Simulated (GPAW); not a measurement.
# A GW run on ZnSe (Stilleite) in GPAW, with inputs changed

What do changed inputs do to GW on ZnSe (Stilleite)?

Calculated with GPAW 26.7.0; LDA and many-body steps on it, plane waves.

### Step 1. Starting point

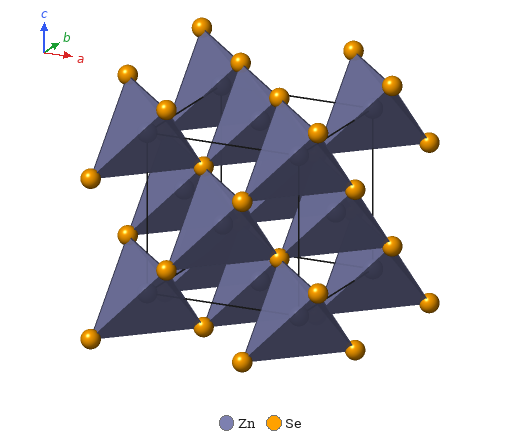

The cell as given, from a free direction (zinc blue, selenium orange). This picture shows the conventional cell, with its axes. Some periodic images of atoms are drawn too.

As a file:

```
Zn Se
1.0
     0.00000    2.83380    2.83380
     2.83380    0.00000    2.83380
     2.83380    2.83380    0.00000
Zn Se
1 1
Cartesian
  0.0000 0.0000 0.0000
  1.4169 1.4169 1.4169
```

The cell and positions come from the Crystallography Open Database and are kept as given unless a step says otherwise.

### Step 2. Base

This step: GPAW 26.7.0; G0W0 on LDA, plane waves, PAW.

G0W0 replaces the xc potential by the self-energy, built once from these orbitals. Only a window of levels is corrected, while the sums run over the empty bands that the input names.

The input, run.py:

```python
import json
import numpy as np
from gpaw.mpi import world
from gpaw.response.g0w0 import G0W0

gw = G0W0('full.gpw',
    filename='gw',
    kpts=[0],
    bands=(7, 11),
    ecut=90,
    nbands=88,
    integrate_gamma='WS',
    ppa=True)
gw.calculate()
res = {mode: {k: v for k, v in r.items() if k != 'sigma_eskwn'}
       for mode, r in gw.all_results.items()}

if world.rank == 0:
    with open('result.json', 'w') as f:
        json.dump(res, f, default=lambda x: x.tolist())
```

Command:

```console
$ mpirun -n 4 gpaw python run.py
```

Numbers of over 12 decimals in the logs are rounded to 6 here.

Log:

```text
Using integrator: PointIntegrator
FrequencyGridDescriptor(from 0.000+0.000j to 0.000+27.211j eV, 2 points)
Nonperiodic BCs:  [False False False]
Using integrator: PointIntegrator
FrequencyGridDescriptor(from 0.000+0.000j to 0.000+27.211j eV, 2 points)
Nonperiodic BCs:  [False False False]
  ___  _ _ _
 |   || | | |
 | | || | | |
 |__ ||_____|
 |___|

BZ k-points: Symmetries present (total): 24

  [... matrices ...]
216 k-points: 6 x 6 x 6 Monkhorst-Pack grid + [1/12,1/12,1/12]
16 k-points in the irreducible part of the Brillouin zone
       k-points in crystal coordinates                weights
   0:     0.00000000    0.00000000    0.00000000          1/216
   1:     0.16666667    0.16666667    0.00000000          6/216
   2:     0.16666667    0.16666667    0.16666667          8/216
   3:     0.33333333    0.16666667    0.16666667         12/216
   4:     0.33333333    0.33333333   -0.33333333         12/216
   5:     0.33333333    0.33333333    0.00000000          6/216
   6:     0.33333333    0.33333333    0.16666667         24/216
   7:     0.33333333    0.33333333    0.33333333          8/216
   8:     0.50000000    0.33333333   -0.33333333         24/216
   9:     0.50000000    0.33333333   -0.16666667         12/216
          ...
  15:     0.50000000    0.50000000    0.50000000          4/216

Distributing spins, k-points and bands (1 x 1 x 4) over 4 processes
Number of blocks: 1

Quasi particle states:
k-points (IBZ indices): [0]
Band range: (7, 11)
  [... matrices ...]
Computational parameters:
Plane wave cut-off: 90 eV
Number of bands: 88
Coulomb cutoff: None
Broadening: 0.1 eV

fxc modes: GW
Kernel: RPA
Using Godby-Needs plasmon-pole approximation:
  Fitting energy: i*E0, E0 = 1.000 Hartree
Summing all q:

Calculating screened Coulomb potential
No Coulomb truncation
FrequencyGridDescriptor(from 0.000+0.000j to 0.000+27.211j eV, 2 points)
Removing empty qpoint cache files...

Calculating chi0 body with:
    Ground state adapter containing:
    Number of spins: 1
    Number of kpoints: 216
    Number of irreducible kpoints: 16
    Number of completely occupied states: 9
    Number of partially occupied states: 9
    Occupied states memory: 1.8984375 M / cpu

    Linear response parametrization:
    q_c: [1.3877787807814457e-17, 1.3877787807814457e-17, 1.3877787807814457e-17]
    Number of frequency points: 2
    Planewave cutoff: 90.0
    Number of bands: 88
    Number of planewaves: 89
    Broadening (eta): 1e-06
    comm.size: 4
    kncomm.size: 4
    blockcomm.size: 1

    Memory estimate of potentially large arrays:
        chi0_wGG: 0.241730 M / cpu
Integrating chi0 body.

Symmetries of q_c:
    Direct symmetries (Uq -> q): 24
    Indirect symmetries (TUq -> q): 24
In total 48 allowed symmetries.

  [... matrices ...]
16 groups of equivalent kpoints. 92.592593% reduction.

Integral kind: response function
Integrating chi0 head and wings.

Symmetries of q_c:
    Direct symmetries (Uq -> q): 24
    Indirect symmetries (TUq -> q): 24
In total 48 allowed symmetries.

  [... matrices ...]
16 groups of equivalent kpoints. 92.592593% reduction.

Integral kind: response function wings

Calculating chi0 body with:
    Ground state adapter containing:
    Number of spins: 1
    Number of kpoints: 216
    Number of irreducible kpoints: 16
    Number of completely occupied states: 9
    Number of partially occupied states: 9
[... the further q-points ...]

Results:
f:      Occupation numbers
eps:     KS-eigenvalues [eV]
vxc:     KS vxc [eV]
exx:     Exact exchange [eV]
sigma:   Self-energies [eV]
dsigma:  Self-energy derivatives
Z:       Renormalization factors
qp:      QP-energies [eV]

k-point 0 (0): (0.000, 0.000, 0.000)                GW
band       f     eps     vxc     exx   sigma  dsigma       Z      qp
                                                                   GW
   7   1.000   3.551 -19.194 -21.732   2.079  -0.269   0.788   3.189
   8   1.000   3.551 -19.194 -21.732   2.079  -0.269   0.788   3.189
   9   0.000   4.595 -14.402 -10.052  -3.182  -0.234   0.810   5.543
  10   0.000   9.268 -12.094  -7.033  -4.173  -0.245   0.803   9.981
```

The job ended after 3 min (4 MPI ranks of Intel Xeon Platinum 8259CL at 2.50GHz (Skylake/Cascade Lake), shared host; peak memory 1.8 GiB; 12 min of CPU time).

Numbers from this step:

```yaml
g0w0_gap_on_the_points_computed: 2.353 eV
least_direct_g0w0_gap_on_the_computed_points: 2.353 eV
z_at_the_valence_top: 0.7881
z_at_the_conduction_bottom: 0.8102
starting_gap_on_the_mesh: 1.045 eV
k_of_the_valence_top: 0, 0, 0
k_of_the_conduction_bottom: 0, 0, 0
```

The gap on the mesh goes from 1.04 eV to 2.35 eV, a correction of +1.31 eV.

### Step 3. Point outside the list

run.py, as its differences from that of step 2:

```diff
@@ -7,6 +7,6 @@
     filename='gw',
-    kpts=[0],
+    kpts=[21],
     bands=(7, 11),
-    ecut=90,
-    nbands=88,
+    ecut=120,
+    nbands=135,
     integrate_gamma='WS',
```

Command:

```console
$ mpirun -n 4 gpaw python run.py
```

Log:

```text
Using integrator: PointIntegrator
FrequencyGridDescriptor(from 0.000+0.000j to 0.000+27.211j eV, 2 points)
Nonperiodic BCs:  [False False False]
Using integrator: PointIntegrator
FrequencyGridDescriptor(from 0.000+0.000j to 0.000+27.211j eV, 2 points)
Nonperiodic BCs:  [False False False]
  ___  _ _ _
 |   || | | |
 | | || | | |
 |__ ||_____|
 |___|

--- the script ended with ---
IndexError: index 21 is out of bounds for axis 0 with size 16
```

The job ended after 14 s (4 MPI ranks; peak memory 0.59 GiB).

The run stopped with an error after 14 s.

The program's words: IndexError: index 21 is out of bounds for axis 0 with size 16

The fault put into this input: point outside the list.

### Step 4. The runs together

Times are wall times on 4 MPI ranks of Intel Xeon Platinum 8259CL at 2.50GHz (Skylake/Cascade Lake), shared host, good to a factor of about two.

```
 run   mesh  bands  screening cutoff (eV)  DFT gap (eV)  gap on the mesh (eV)  direct (eV)   time
base  6×6×6     88                     90         1.045                 2.353        2.353  3 min
```

### Step 5. Outcome

* base: 2.353 eV
* known limits: not at the basis limit; no spin-orbit coupling

What this shows: Bands and cutoff are finite, so the gap is not at the basis limit. The miss can reach some tenths of an eV and take either sign; the mesh is an error of its own. These stock PAW sets were not made for GW; the filled d or f shell of Se lies in the frozen core, which bears on start and correction. In the G0W0 run levels were corrected at 1 k point alone, so a gap called «on the mesh» is the least over those, and an edge elsewhere would be missed. The many-body steps are scalar-relativistic: spin-orbit coupling is not in them.

[Paths, hosts, dates, memory and timing lines, banners, echoed tables and standing remarks are left out of the program output.]

[Logs are printed without paths, hosts, clocks, repeated set-up lines and the standing remarks that a program may print on its own settings, such as how far it seeks lower states.]

[Runs of the session that timed out or met a known fault of the program may be left out.]

[Hosts, paths, dates, database ids (printed as entryN), source tags and the programs' standing remarks are cut or masked in the printed files.]
